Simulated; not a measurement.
# GeN₂ (triplet): PBE, BLYP, r2SCAN, B97M-V, PBE0, B3LYP, wB97M-V, B2PLYP over vertical spin and charge gaps, def2-QZVPP

Aim: run GeN₂ (triplet) with these functionals over vertical spin and charge gaps, and hold them against the top wave-function level at the same points.

Program: an electronic-structure code, Gaussian basis. Level of theory: def2-QZVPP, all electrons in the functionals, frozen cores in the correlation of double hybrids and RPA. These are calculated values, not measurements.

The runs, in order: PBE, BLYP, r2SCAN, B97M-V, PBE0, B3LYP, wB97M-V, B2PLYP, at charge 0, triplet; charge 0, singlet; charge 0, quintet; charge 1, doublet; charge 1, quartet (not every functional at every point).

10 further runs of the same task are left out: 1 that didn't finish, 9 set aside as unsound or not needed.

## Step 1: The geometry

The geometry is a PBE0/def2-TZVP stationary point (not a proven minimum). No spin-orbit coupling is included. The filled d shell of Ge may be among the frozen orbitals whatever the setting's name suggests; the logs give the count.

3 atoms, charge 0, spin multiplicity 3.

Atoms are counted from 1 here; the program's logs count them from 0.

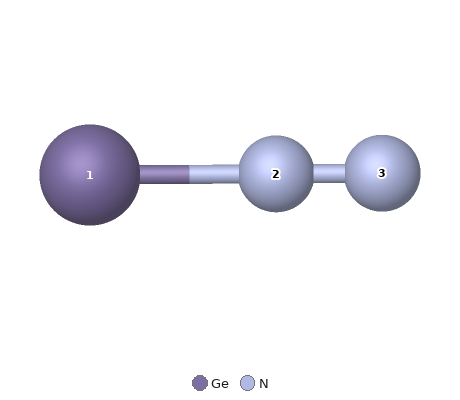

The structure; germanium purple, nitrogen light blue; atoms are numbered from 1 in the order of the file.

No dispersion term is added; B97M-V, wB97M-V hold VV10 nonlocal correlation. B3LYP takes the VWN-RPA correlation.

The geometry shown and the zero of energy belong to the point charge 0, triplet. The yardstick, RCCSD(T), and other wave-function levels (R restricted, U unrestricted, valence and pair active spaces) come from earlier runs.

## Step 2: PBE, charge 0, triplet

in.yaml reads:

```yaml
crystal:
  periodic: [false, false, false]
  atoms:
    - {symbol: Ge, position_ang: [0.000000, 0.000000, 1.679400]}
    - {symbol: N, position_ang: [0.000000, 0.000000, -0.281900]}
    - {symbol: N, position_ang: [0.000000, 0.000000, -1.397500]}
basis:
  gaussian: {orbitals: "def2-QZVPP.json"}
magnetization: {spin_polarized: true, initial_magnetization: 2}
hamiltonian: {xc: {name: PBE}}
output: {orbitals: {seedname: orbitals}}
```

Command:

```console
dft run in.yaml --threads 1 --pin off --events-out ev --progress --plain --max-ram 2393MiB
```

Log, shortened:

```text
Functional definition: PBE
  name "PBE"
  cite "Perdew, Burke & Ernzerhof, Phys. Rev. Lett. 77, 3865 (1996) doi:10.1103/PhysRevLett.77.3865"
  parent pbe
[...]
843 factors; their error is unknown
[...]
mean field -59487.78625925 eV, -2186.1358227575 hartree, gradient 4.1e-5 eV, S^2 2.006128; 0 other end points of the search recorded, 0 dependent functions left out
reference -59487.78629247 eV, -2186.1358239785 hartree; 24, 22 occupied and 179, 181 virtual orbitals, 843 factors
Total energy: -59487.78629247 eV, -2186.1358239785 hartree
```

It took 4.5 s on 1 thread of Arm Neoverse V2, shared host.

From the report: ⟨S²⟩ of the determinant 2.006 (pure triplet: 2.00).

## Step 3: PBE, charge 0, singlet

Edit in.yaml of step 2 so:

```diff
@@ -8,3 +8,3 @@
   gaussian: {orbitals: "def2-QZVPP.json"}
-magnetization: {spin_polarized: true, initial_magnetization: 2}
+magnetization: {spin_polarized: true, initial_magnetization: 0}
 hamiltonian: {xc: {name: PBE}}
```

Launched as before.

Log, shortened:

```text
Functional definition: PBE
  name "PBE"
  cite "Perdew, Burke & Ernzerhof, Phys. Rev. Lett. 77, 3865 (1996) doi:10.1103/PhysRevLett.77.3865"
  parent pbe
[...]
843 factors; their error is unknown
[...]
mean field -59487.56869263 eV, -2186.1278273320 hartree, gradient 6.3e-6 eV, S^2 1.005809; 7 other end points of the search recorded, 0 dependent functions left out
reference -59487.56872408 eV, -2186.1278284878 hartree; 23, 23 occupied and 180, 180 virtual orbitals, 843 factors
Total energy: -59487.56872408 eV, -2186.1278284878 hartree
```

Run time: 31 s. Hardware: 1 thread of Arm Neoverse V2, shared host; peak memory 0.44 GiB.

From the report: ⟨S²⟩ of the determinant 1.006 (pure singlet: 0.00). The determinant is far from a pure spin state, so its energy mixes those of several spin states (harmless only where they are near-degenerate, as at dissociation).

From charge 0, triplet: +21.0 kJ/mol.

## Step 4: PBE, charge 1, doublet

Edit in.yaml of step 3 so:

```diff
@@ -8,3 +8,4 @@
   gaussian: {orbitals: "def2-QZVPP.json"}
-magnetization: {spin_polarized: true, initial_magnetization: 0}
+total_charge: 1
+magnetization: {spin_polarized: true, initial_magnetization: 1}
 hamiltonian: {xc: {name: PBE}}
```

The command is unchanged.

Log, shortened:

```text
Functional definition: PBE
  name "PBE"
  cite "Perdew, Burke & Ernzerhof, Phys. Rev. Lett. 77, 3865 (1996) doi:10.1103/PhysRevLett.77.3865"
  parent pbe
[...]
843 factors; their error is unknown
[...]
mean field -59479.83059307 eV, -2185.8434574180 hartree, gradient 3.0e-5 eV, S^2 0.753225; 3 other end points of the search recorded, 0 dependent functions left out
reference -59479.83063136 eV, -2185.8434588254 hartree; 23, 22 occupied and 180, 181 virtual orbitals, 843 factors
Total energy: -59479.83063136 eV, -2185.8434588254 hartree
```

It took 11 s on 1 thread of Arm Neoverse V2, shared host; peak memory 0.38 GiB.

From the report: ⟨S²⟩ of the determinant 0.753 (pure doublet: 0.75).

From charge 0, triplet: +767.6 kJ/mol.

## Step 5: PBE, charge 1, quartet

Edit in.yaml of step 4 so:

```diff
@@ -9,3 +9,3 @@
 total_charge: 1
-magnetization: {spin_polarized: true, initial_magnetization: 1}
+magnetization: {spin_polarized: true, initial_magnetization: 3}
 hamiltonian: {xc: {name: PBE}}
```

The command is unchanged.

Log, shortened:

```text
Functional definition: PBE
  name "PBE"
  cite "Perdew, Burke & Ernzerhof, Phys. Rev. Lett. 77, 3865 (1996) doi:10.1103/PhysRevLett.77.3865"
  parent pbe
[...]
843 factors; their error is unknown
[...]
mean field -59475.71661616 eV, -2185.6922715553 hartree, gradient 2.6e-5 eV, S^2 3.753662; 0 other end points of the search recorded, 0 dependent functions left out
reference -59475.71665703 eV, -2185.6922730573 hartree; 24, 21 occupied and 179, 182 virtual orbitals, 843 factors
Total energy: -59475.71665703 eV, -2185.6922730573 hartree
```

It took 4.5 s on 1 thread of Arm Neoverse V2, shared host.

From the report: ⟨S²⟩ of the determinant 3.754 (pure quartet: 3.75).

From charge 0, triplet: +1164.5 kJ/mol.

## Step 6: BLYP, charge 0, triplet

Edit in.yaml of step 5 so:

```diff
@@ -8,5 +8,3 @@
   gaussian: {orbitals: "def2-QZVPP.json"}
-total_charge: 1
-magnetization: {spin_polarized: true, initial_magnetization: 3}
-hamiltonian: {xc: {name: PBE}}
-output: {orbitals: {seedname: orbitals}}
+magnetization: {spin_polarized: true, initial_magnetization: 2}
+hamiltonian: {xc: {name: BLYP}}
```

Same command.

Log, shortened:

```text
Functional definition: BLYP
  name "BLYP"
  cite "Becke, Phys. Rev. A 38, 3098 (1988) doi:10.1103/PhysRevA.38.3098"
  cite "Lee, Yang & Parr, Phys. Rev. B 37, 785 (1988) doi:10.1103/PhysRevB.37.785"
[...]
843 factors; their error is unknown
[...]
mean field -59500.97984011 eV, -2186.6206779114 hartree, gradient 1.0e-5 eV, S^2 2.004868; 0 other end points of the search recorded, 0 dependent functions left out
reference -59500.98010537 eV, -2186.6206876595 hartree; 24, 22 occupied and 179, 181 virtual orbitals, 843 factors
Total energy: -59500.98010537 eV, -2186.6206876595 hartree
```

Wall time 4.4 s (1 thread of Arm Neoverse V2, shared host).

From the report: ⟨S²⟩ of the determinant 2.005 (pure triplet: 2.00).

## Step 7: BLYP, charge 0, singlet

Edit in.yaml of step 6 so:

```diff
@@ -8,3 +8,3 @@
   gaussian: {orbitals: "def2-QZVPP.json"}
-magnetization: {spin_polarized: true, initial_magnetization: 2}
+magnetization: {spin_polarized: true, initial_magnetization: 0}
 hamiltonian: {xc: {name: BLYP}}
```

Same command.

Log, shortened:

```text
Functional definition: BLYP
  name "BLYP"
  cite "Becke, Phys. Rev. A 38, 3098 (1988) doi:10.1103/PhysRevA.38.3098"
  cite "Lee, Yang & Parr, Phys. Rev. B 37, 785 (1988) doi:10.1103/PhysRevB.37.785"
[...]
843 factors; their error is unknown
[...]
mean field -59500.82315588 eV, -2186.6149198719 hartree, gradient 1.0e-5 eV, S^2 1.004237; 7 other end points of the search recorded, 0 dependent functions left out
reference -59500.82342119 eV, -2186.6149296220 hartree; 23, 23 occupied and 180, 180 virtual orbitals, 843 factors
Total energy: -59500.82342119 eV, -2186.6149296220 hartree
```

Run time: 31 s. Hardware: 1 thread of Arm Neoverse V2, shared host; peak memory 0.45 GiB.

From the report: ⟨S²⟩ of the determinant 1.004 (pure singlet: 0.00). The determinant is far from a pure spin state, so its energy mixes those of several spin states (harmless only where they are near-degenerate, as at dissociation).

From charge 0, triplet: +15.1 kJ/mol.

## Step 8: BLYP, charge 1, doublet

Edit in.yaml of step 7 so:

```diff
@@ -8,3 +8,4 @@
   gaussian: {orbitals: "def2-QZVPP.json"}
-magnetization: {spin_polarized: true, initial_magnetization: 0}
+total_charge: 1
+magnetization: {spin_polarized: true, initial_magnetization: 1}
 hamiltonian: {xc: {name: BLYP}}
```

Same command.

Log, shortened:

```text
Functional definition: BLYP
  name "BLYP"
  cite "Becke, Phys. Rev. A 38, 3098 (1988) doi:10.1103/PhysRevA.38.3098"
  cite "Lee, Yang & Parr, Phys. Rev. B 37, 785 (1988) doi:10.1103/PhysRevB.37.785"
[...]
843 factors; their error is unknown
[...]
mean field -59493.21948957 eV, -2186.3354902891 hartree, gradient 1.3e-5 eV, S^2 0.752581; 3 other end points of the search recorded, 0 dependent functions left out
reference -59493.21975905 eV, -2186.3355001925 hartree; 23, 22 occupied and 180, 181 virtual orbitals, 843 factors
Total energy: -59493.21975905 eV, -2186.3355001925 hartree
```

Wall time 12 s (1 thread of Arm Neoverse V2, shared host); peak memory 0.38 GiB.

From the report: ⟨S²⟩ of the determinant 0.753 (pure doublet: 0.75).

From charge 0, triplet: +748.8 kJ/mol.

## Step 9: BLYP, charge 1, quartet

Edit in.yaml of step 8 so:

```diff
@@ -9,3 +9,3 @@
 total_charge: 1
-magnetization: {spin_polarized: true, initial_magnetization: 1}
+magnetization: {spin_polarized: true, initial_magnetization: 3}
 hamiltonian: {xc: {name: BLYP}}
```

The command is unchanged.

Log, shortened:

```text
Functional definition: BLYP
  name "BLYP"
  cite "Becke, Phys. Rev. A 38, 3098 (1988) doi:10.1103/PhysRevA.38.3098"
  cite "Lee, Yang & Parr, Phys. Rev. B 37, 785 (1988) doi:10.1103/PhysRevB.37.785"
[...]
843 factors; their error is unknown
[...]
mean field -59488.80775460 eV, -2186.1733620194 hartree, gradient 5.7e-5 eV, S^2 3.753728; 1 other end points of the search recorded, 0 dependent functions left out
reference -59488.80802389 eV, -2186.1733719156 hartree; 24, 21 occupied and 179, 182 virtual orbitals, 843 factors
Total energy: -59488.80802389 eV, -2186.1733719156 hartree
```

It took 7.5 s on 1 thread of Arm Neoverse V2, shared host.

From the report: ⟨S²⟩ of the determinant 3.754 (pure quartet: 3.75).

From charge 0, triplet: +1174.4 kJ/mol.

## Step 10: r2SCAN, charge 0, triplet

Edit in.yaml of step 9 so:

```diff
@@ -8,4 +8,3 @@
   gaussian: {orbitals: "def2-QZVPP.json"}
-total_charge: 1
-magnetization: {spin_polarized: true, initial_magnetization: 3}
-hamiltonian: {xc: {name: BLYP}}
+magnetization: {spin_polarized: true, initial_magnetization: 2}
+hamiltonian: {xc: {name: r2SCAN}}
```

The command is unchanged.

Log, shortened:

```text
Functional definition: r2SCAN
  name "r2SCAN"
  cite "Furness, Kaplan, Ning, Perdew & Sun, J. Phys. Chem. Lett. 11, 8208 (2020) doi:10.1021/acs.jpclett.0c02405"
  cite "Furness, Kaplan, Ning, Perdew & Sun, J. Phys. Chem. Lett. 11, 9248 (2020) doi:10.1021/acs.jpclett.0c03077"
  parent r2scan
[...]
843 factors; their error is unknown
[...]
mean field -59497.48908605 eV, -2186.4923950659 hartree, gradient 4.7e-5 eV, S^2 2.017937; 0 other end points of the search recorded, 0 dependent functions left out
reference -59497.48909936 eV, -2186.4923955548 hartree; 24, 22 occupied and 179, 181 virtual orbitals, 843 factors
Total energy: -59497.48909936 eV, -2186.4923955548 hartree
```

Run time: 11 s. Hardware: 1 thread of Arm Neoverse V2, shared host; peak memory 0.28 GiB.

From the report: ⟨S²⟩ of the determinant 2.018 (pure triplet: 2.00).

## Step 11: r2SCAN, charge 0, singlet

Edit in.yaml of step 10 so:

```diff
@@ -8,3 +8,3 @@
   gaussian: {orbitals: "def2-QZVPP.json"}
-magnetization: {spin_polarized: true, initial_magnetization: 2}
+magnetization: {spin_polarized: true, initial_magnetization: 0}
 hamiltonian: {xc: {name: r2SCAN}}
```

The command is unchanged.

Log, shortened:

```text
Functional definition: r2SCAN
  name "r2SCAN"
  cite "Furness, Kaplan, Ning, Perdew & Sun, J. Phys. Chem. Lett. 11, 8208 (2020) doi:10.1021/acs.jpclett.0c02405"
  cite "Furness, Kaplan, Ning, Perdew & Sun, J. Phys. Chem. Lett. 11, 9248 (2020) doi:10.1021/acs.jpclett.0c03077"
  parent r2scan
[...]
843 factors; their error is unknown
[...]
mean field -59497.28824985 eV, -2186.4850144715 hartree, gradient 1.3e-5 eV, S^2 1.015408; 7 other end points of the search recorded, 0 dependent functions left out
reference -59497.28826328 eV, -2186.4850149652 hartree; 23, 23 occupied and 180, 180 virtual orbitals, 843 factors
Total energy: -59497.28826328 eV, -2186.4850149652 hartree
```

Run time: 67 s. Hardware: 1 thread of Arm Neoverse V2, shared host; peak memory 0.51 GiB.

From the report: ⟨S²⟩ of the determinant 1.015 (pure singlet: 0.00). The determinant is far from a pure spin state, so its energy mixes those of several spin states (harmless only where they are near-degenerate, as at dissociation).

From charge 0, triplet: +19.4 kJ/mol.

## Step 12: r2SCAN, charge 1, doublet

Edit in.yaml of step 11 so:

```diff
@@ -8,3 +8,4 @@
   gaussian: {orbitals: "def2-QZVPP.json"}
-magnetization: {spin_polarized: true, initial_magnetization: 0}
+total_charge: 1
+magnetization: {spin_polarized: true, initial_magnetization: 1}
 hamiltonian: {xc: {name: r2SCAN}}
```

The command is unchanged.

Log, shortened:

```text
Functional definition: r2SCAN
  name "r2SCAN"
  cite "Furness, Kaplan, Ning, Perdew & Sun, J. Phys. Chem. Lett. 11, 8208 (2020) doi:10.1021/acs.jpclett.0c02405"
  cite "Furness, Kaplan, Ning, Perdew & Sun, J. Phys. Chem. Lett. 11, 9248 (2020) doi:10.1021/acs.jpclett.0c03077"
  parent r2scan
[...]
843 factors; their error is unknown
[...]
mean field -59489.39569632 eV, -2186.1949684791 hartree, gradient 2.9e-5 eV, S^2 0.759073; 1 other end points of the search recorded, 0 dependent functions left out
reference -59489.39571084 eV, -2186.1949690128 hartree; 23, 22 occupied and 180, 181 virtual orbitals, 843 factors
Total energy: -59489.39571084 eV, -2186.1949690128 hartree
```

Run time: 14 s. Hardware: 1 thread of Arm Neoverse V2, shared host; peak memory 0.4 GiB.

From the report: ⟨S²⟩ of the determinant 0.759 (pure doublet: 0.75).

From charge 0, triplet: +780.9 kJ/mol.

## Step 13: r2SCAN, charge 1, quartet

Edit in.yaml of step 12 so:

```diff
@@ -9,3 +9,3 @@
 total_charge: 1
-magnetization: {spin_polarized: true, initial_magnetization: 1}
+magnetization: {spin_polarized: true, initial_magnetization: 3}
 hamiltonian: {xc: {name: r2SCAN}}
```

The command is unchanged.

Log, shortened:

```text
Functional definition: r2SCAN
  name "r2SCAN"
  cite "Furness, Kaplan, Ning, Perdew & Sun, J. Phys. Chem. Lett. 11, 8208 (2020) doi:10.1021/acs.jpclett.0c02405"
  cite "Furness, Kaplan, Ning, Perdew & Sun, J. Phys. Chem. Lett. 11, 9248 (2020) doi:10.1021/acs.jpclett.0c03077"
  parent r2scan
[...]
843 factors; their error is unknown
[...]
mean field -59485.59746735 eV, -2186.0553861390 hartree, gradient 6.0e-5 eV, S^2 3.757791; 0 other end points of the search recorded, 0 dependent functions left out
reference -59485.59748271 eV, -2186.0553867033 hartree; 24, 21 occupied and 179, 182 virtual orbitals, 843 factors
Total energy: -59485.59748271 eV, -2186.0553867033 hartree
```

Wall time 11 s (1 thread of Arm Neoverse V2, shared host); peak memory 0.28 GiB.

From the report: ⟨S²⟩ of the determinant 3.758 (pure quartet: 3.75).

From charge 0, triplet: +1147.4 kJ/mol.

(Continued in part 2 of 3.)
